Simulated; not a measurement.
**B₂FGaH₄O: one molecule under many settings**

How do the results and run time of B₂FGaH₄O respond when the settings are drawn wide?

The runs use an electronic-structure code, Gaussian basis; the settings change from run to run.

## (1) The relaxed structure

The structure was relaxed beforehand with PBE0-D4 in a triple-zeta def2 set.

SMILES `[OH][GaH][BH]BF`, 9 atoms, charge 0, spin multiplicity 1.

Atoms are counted from 1 here; the program's logs count them from 0.

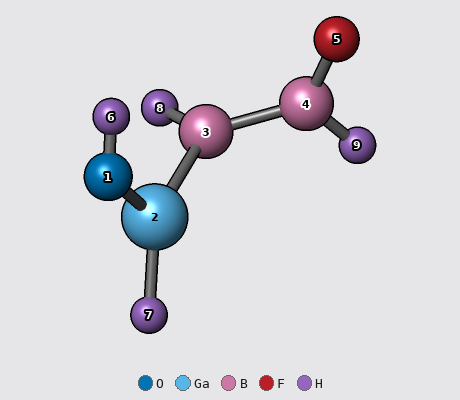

The structure; colours as in the key; atoms are numbered from 1 in the order of the file.

Geometry (Å):

```
O    -2.1496    0.2131    1.4394
Ga   -0.4860   -0.4472    1.3003
B     0.3620   -0.6038   -0.6005
B     1.2934    0.5932   -1.2639
F     0.8149    1.5944   -1.9967
H    -2.5475    0.4824    0.6094
H     0.1049   -0.8322    2.6956
H     0.2133   -1.6568   -1.1566
H     2.4831    0.6107   -1.0442
```

## (2) SPW92/def2-mTZVP

Options: high accuracy.

in.yaml

```yaml
crystal:
  periodic: [false, false, false]
  atoms:
    - {symbol: O, position_ang: [-2.149627, 0.213120, 1.439365]}
    - {symbol: Ga, position_ang: [-0.486010, -0.447183, 1.300336]}
    - {symbol: B, position_ang: [0.362003, -0.603827, -0.600512]}
    - {symbol: B, position_ang: [1.293423, 0.593246, -1.263870]}
    - {symbol: F, position_ang: [0.814912, 1.594367, -1.996713]}
    - {symbol: H, position_ang: [-2.547538, 0.482440, 0.609415]}
    - {symbol: H, position_ang: [0.104901, -0.832235, 2.695590]}
    - {symbol: H, position_ang: [0.213346, -1.656847, -1.156649]}
    - {symbol: H, position_ang: [2.483091, 0.610719, -1.044161]}
basis:
  gaussian: {orbitals: def2-mTZVP}
hamiltonian: {xc: {name: SPW92}}
accuracy: high
output: {forces: true}
```

Launch:

```
> dft run in.yaml --threads 4 --pin off --events-out ev --progress --plain --max-ram 10444MiB
```

Log (excerpt; [...] marks lines left out):

```text
Functional definition: SPW92
  name "SPW92"
  cite "Dirac, Proc. Camb. Phil. Soc. 26, 376 (1930) doi:10.1017/S0305004100016108"
  cite "Slater, Phys. Rev. 81, 385 (1951) doi:10.1103/PhysRev.81.385"
  cite "Perdew & Wang, Phys. Rev. B 45, 13244 (1992) doi:10.1103/PhysRevB.45.13244"
[...]
2569 factors; integrals over basis functions are off by at most 1.0e-8 eV
[...]
mean field -58432.02427361 eV, -2147.3372854065 hartree, gradient 4.5e-8 eV, S^2 0.000000; 0 other end points of the search recorded, 0 dependent functions left out
[...]
reference -58432.02427809 eV, -2147.3372855711 hartree; 31, 31 occupied and 98, 98 virtual orbitals, 2569 factors
Total energy: -58432.02427809 eV, -2147.3372855711 hartree
Atom 0 at    -2.149627     0.213120     1.439365 Å, force     0.540300    -0.318071     0.772803 eV/Å
Atom 1 at    -0.486010    -0.447183     1.300336 Å, force     0.022806     0.018932    -0.340312 eV/Å
Atom 2 at     0.362003    -0.603827    -0.600512 Å, force     0.093520     0.451855     0.191035 eV/Å
Atom 3 at     1.293423     0.593246    -1.263870 Å, force    -0.476949    -0.230543     0.131145 eV/Å
Atom 4 at     0.814912     1.594367    -1.996713 Å, force     0.040945     0.020431    -0.011355 eV/Å
Atom 5 at    -2.547538     0.482440     0.609415 Å, force    -0.353960     0.242833    -0.761805 eV/Å
Atom 6 at     0.104901    -0.832235     2.695590 Å, force    -0.042031     0.018968     0.034477 eV/Å
Atom 7 at     0.213346    -1.656847    -1.156649 Å, force    -0.034469    -0.197342    -0.055362 eV/Å
Atom 8 at     2.483091     0.610719    -1.044161 Å, force     0.209838    -0.007063     0.039375 eV/Å
Dipole moment:     0.113544    -0.197870    -0.196175 e Å
```

It took 3.8 s on 4 threads of Arm Neoverse V1, shared host; peak memory 0.39 GiB.

Largest force 0.995 eV/Å, dipole 1.45 D.

## (3) LC-wPBE/6-31G*

Options: multiplicity 3, the search for lower states set to full.

in.yaml: that of step 2 with these lines changed.

```diff
@@ -13,5 +13,5 @@
 basis:
-  gaussian: {orbitals: def2-mTZVP}
-hamiltonian: {xc: {name: SPW92}}
-accuracy: high
-output: {forces: true}
+  gaussian: {orbitals: "6-31G*"}
+magnetization: {spin_polarized: true, initial_magnetization: 2}
+hamiltonian: {xc: {name: LC-wPBE}}
+scf: {lower_state_search: full}
```

Same command.

Log (excerpt; [...] marks lines left out):

```text
Functional definition: LC-wPBE
  name "LC-wPBE"
  cite "Vydrov & Scuseria, J. Chem. Phys. 125, 234109 (2006) doi:10.1063/1.2409292"
  cite "Heyd & Scuseria, J. Chem. Phys. 120, 7274 (2004) doi:10.1063/1.1668634"
  cite "Ernzerhof & Perdew, J. Chem. Phys. 109, 3313 (1998) doi:10.1063/1.476928"
  cite "Perdew, Burke & Ernzerhof, Phys. Rev. Lett. 77, 3865 (1996) doi:10.1103/PhysRevLett.77.3865"
  parent pbe
[...]
1117 factors; their error is unknown
356 factors; integrals over basis functions are off by at most 1.2e-5 eV
[...]
mean field -58539.12000149 eV, -2151.2729808142 hartree, gradient 5.6e-5 eV, S^2 2.018014; 7 other end points of the search recorded, 0 dependent functions left out
reference -58539.12000150 eV, -2151.2729808146 hartree; 32, 30 occupied and 71, 73 virtual orbitals, 1117 factors
Total energy: -58539.12000150 eV, -2151.2729808146 hartree
```

Run time: 8.5 s. Hardware: 4 threads of Arm Neoverse V1, shared host; peak memory 0.27 GiB.

⟨S²⟩ 2.018.

## (4) wB97X/6-31G

This run has atoms shaken by 0.03 Å, a grid of angular degree 47, relativity set to none, high accuracy.

in.yaml

```yaml
crystal:
  periodic: [false, false, false]
  atoms:
    - {symbol: O, position_ang: [-2.131876, 0.210214, 1.420903]}
    - {symbol: Ga, position_ang: [-0.482174, -0.444252, 1.322661]}
    - {symbol: B, position_ang: [0.332742, -0.623092, -0.577914]}
    - {symbol: B, position_ang: [1.281097, 0.569916, -1.286438]}
    - {symbol: F, position_ang: [0.801292, 1.561025, -2.035020]}
    - {symbol: H, position_ang: [-2.620854, 0.471313, 0.602756]}
    - {symbol: H, position_ang: [0.088568, -0.850867, 2.664848]}
    - {symbol: H, position_ang: [0.174635, -1.671476, -1.181953]}
    - {symbol: H, position_ang: [2.483985, 0.617789, -1.011061]}
basis:
  gaussian: {orbitals: 6-31G, final_grid: {core_spheres: 20, valence_spheres: 16, degree: 47}}
hamiltonian: {xc: {name: wB97X}, pseudopotentials: {relativity: none}}
accuracy: high
output: {forces: true}
```

Launched as before.

Log (excerpt; [...] marks lines left out):

```text
Functional definition: wB97X
  name "wB97X"
  cite "Chai & Head-Gordon, J. Chem. Phys. 128, 084106 (2008) doi:10.1063/1.2834918"
  cite "Becke, J. Chem. Phys. 107, 8554 (1997) doi:10.1063/1.475007"
[...]
  # The coefficients of nought are those of the uniform gas.
[...]
      + exact_x_lr(omega)
[...]
      + integral(e_c_pw_opposite_spin*poly(b97_u_opposite, 1, cos1, cos2, cos3, cos4))
1580 factors; integrals over basis functions are off by at most 9.7e-9 eV
373 factors; integrals over basis functions are off by at most 2.2e-9 eV
[...]
mean field -58549.14681149 eV, -2151.6414592853 hartree, gradient 3.0e-8 eV, S^2 0.000000; 0 other end points of the search recorded, 0 dependent functions left out
[...]
reference -58549.14680729 eV, -2151.6414591309 hartree; 31, 31 occupied and 42, 42 virtual orbitals, 1580 factors
Total energy: -58549.14680729 eV, -2151.6414591309 hartree
Atom 0 at    -2.131876     0.210214     1.420903 Å, force    -0.613273     0.320715    -0.937899 eV/Å
Atom 1 at    -0.482174    -0.444252     1.322661 Å, force    -0.046455    -0.084205    -0.600748 eV/Å
Atom 2 at     0.332742    -0.623092    -0.577914 Å, force     0.317951    -0.055981    -0.534700 eV/Å
Atom 3 at     1.281097     0.569916    -1.286438 Å, force     1.028850    -1.580720     1.752526 eV/Å
Atom 4 at     0.801292     1.561025    -2.035020 Å, force    -0.662409     1.454830    -1.205338 eV/Å
Atom 5 at    -2.620854     0.471313     0.602756 Å, force     0.360534    -0.195202     0.941099 eV/Å
Atom 6 at     0.088568    -0.850867     2.664848 Å, force     0.217644    -0.097323     0.550576 eV/Å
Atom 7 at     0.174635    -1.671476    -1.181953 Å, force    -0.011998     0.297539     0.321201 eV/Å
Atom 8 at     2.483985     0.617789    -1.011061 Å, force    -0.590844    -0.059652    -0.286717 eV/Å
Dipole moment:     0.188182    -0.240576    -0.298304 e Å
```

It took 3.7 s on 4 threads of Arm Neoverse V1, shared host; peak memory 0.27 GiB.

Largest force 2.575 eV/Å, dipole 2.05 D.

## (5) RPBE/cc-pVDZ

Options: a grid of angular degree 47, finite nuclei.

in.yaml

```yaml
crystal:
  periodic: [false, false, false]
  atoms:
    - {symbol: O, position_ang: [-2.149627, 0.213120, 1.439365]}
    - {symbol: Ga, position_ang: [-0.486010, -0.447183, 1.300336]}
    - {symbol: B, position_ang: [0.362003, -0.603827, -0.600512]}
    - {symbol: B, position_ang: [1.293423, 0.593246, -1.263870]}
    - {symbol: F, position_ang: [0.814912, 1.594367, -1.996713]}
    - {symbol: H, position_ang: [-2.547538, 0.482440, 0.609415]}
    - {symbol: H, position_ang: [0.104901, -0.832235, 2.695590]}
    - {symbol: H, position_ang: [0.213346, -1.656847, -1.156649]}
    - {symbol: H, position_ang: [2.483091, 0.610719, -1.044161]}
basis:
  gaussian: {orbitals: cc-pVDZ, final_grid: {core_spheres: 20, valence_spheres: 16, degree: 47}, nuclear_model: gaussian}
hamiltonian: {xc: {name: RPBE}}
output: {forces: true}
```

Same command.

Log (excerpt; [...] marks lines left out):

```text
Functional definition: RPBE
  name "RPBE"
  cite "Hammer, Hansen & Nørskov, Phys. Rev. B 59, 7413 (1999) doi:10.1103/PhysRevB.59.7413"
  cite "Perdew, Burke & Ernzerhof, Phys. Rev. Lett. 77, 3865 (1996) doi:10.1103/PhysRevLett.77.3865"
[...]
1189 factors; their error is unknown
[...]
mean field -58556.71727550 eV, -2151.9196687061 hartree, gradient 5.3e-5 eV, S^2 0.000000; 0 other end points of the search recorded, 0 dependent functions left out
[...]
reference -58556.71731974 eV, -2151.9196703317 hartree; 31, 31 occupied and 72, 72 virtual orbitals, 1189 factors
Total energy: -58556.71731974 eV, -2151.9196703317 hartree
Atom 0 at    -2.149627     0.213120     1.439365 Å, force    -0.605330     0.130353     0.977147 eV/Å
Atom 1 at    -0.486010    -0.447183     1.300336 Å, force     0.780826    -0.313176    -0.254559 eV/Å
Atom 2 at     0.362003    -0.603827    -0.600512 Å, force     0.081948     0.144649     0.145200 eV/Å
Atom 3 at     1.293423     0.593246    -1.263870 Å, force     0.065143    -0.751617     0.505506 eV/Å
Atom 4 at     0.814912     1.594367    -1.996713 Å, force    -0.451054     1.082709    -0.778717 eV/Å
Atom 5 at    -2.547538     0.482440     0.609415 Å, force    -0.352553     0.241730    -0.794108 eV/Å
Atom 6 at     0.104901    -0.832235     2.695590 Å, force     0.049161    -0.043395     0.288301 eV/Å
Atom 7 at     0.213346    -1.656847    -1.156649 Å, force    -0.080525    -0.455054    -0.203129 eV/Å
Atom 8 at     2.483091     0.610719    -1.044161 Å, force     0.512384    -0.036197     0.114359 eV/Å
Dipole moment:     0.037812    -0.131980    -0.236319 e Å
```

Wall time 1.9 s (4 threads of Arm Neoverse V1, shared host).

Largest force 1.408 eV/Å, dipole 1.31 D.

## (6) B97/pcseg-2

This run has charge +1, multiplicity 2, restricted open-shell orbitals, the search for lower states set to off.

in.yaml: that of step 5 with these lines changed.

```diff
@@ -13,4 +13,7 @@
 basis:
-  gaussian: {orbitals: cc-pVDZ, final_grid: {core_spheres: 20, valence_spheres: 16, degree: 47}, nuclear_model: gaussian}
-hamiltonian: {xc: {name: RPBE}}
+  gaussian: {orbitals: pcseg-2}
+total_charge: 1
+magnetization: {spin_polarized: false, initial_magnetization: 1}
+hamiltonian: {xc: {name: B97}}
+scf: {lower_state_search: off}
 output: {forces: true}
```

The command is unchanged.

Log (excerpt; [...] marks lines left out):

```text
Functional definition: B97
  name "B97"
  cite "Becke, J. Chem. Phys. 107, 8554 (1997) doi:10.1063/1.475007"
[...]
      + integral(e_c_pw_opposite_spin*poly(b97_u_opposite, cos0, cos1, cos2))
[...]
1270 factors; their error is unknown
[...]
mean field -58550.03434928 eV, -2151.6740756973 hartree, gradient 5.3e-6 eV, S^2 0.750000; 0 other end points of the search recorded, 0 dependent functions left out
[...]
reference -58550.03438461 eV, -2151.6740769956 hartree; 31, 30 occupied and 188, 189 virtual orbitals, 1270 factors
Total energy: -58550.03438461 eV, -2151.6740769956 hartree
Atom 0 at    -2.149627     0.213120     1.439365 Å, force     1.052875    -0.450869    -0.727340 eV/Å
Atom 1 at    -0.486010    -0.447183     1.300336 Å, force    -1.294285     0.578208     1.809566 eV/Å
Atom 2 at     0.362003    -0.603827    -0.600512 Å, force     0.026569    -1.381661    -1.167649 eV/Å
Atom 3 at     1.293423     0.593246    -1.263870 Å, force     0.374946     2.844366    -0.707090 eV/Å
Atom 4 at     0.814912     1.594367    -1.996713 Å, force     0.189201    -1.257571     0.687966 eV/Å
Atom 5 at    -2.547538     0.482440     0.609415 Å, force    -0.586550     0.293485    -0.013848 eV/Å
Atom 6 at     0.104901    -0.832235     2.695590 Å, force     0.435888    -0.171978    -0.235038 eV/Å
Atom 7 at     0.213346    -1.656847    -1.156649 Å, force    -0.113827     0.064733     0.349400 eV/Å
Atom 8 at     2.483091     0.610719    -1.044161 Å, force    -0.084819    -0.518712     0.004033 eV/Å
Dipole moment:     0.483962    -0.401530    -0.398753 e Å
Checks for a lower state left out: stability, starts, cluster_reference, orbital_swaps, neighbouring_geometries, increment
```

Wall time 9 s (4 threads of Arm Neoverse V1, shared host); peak memory 0.65 GiB.

Largest force 2.955 eV/Å.

(Continued in part 2 of 2.)
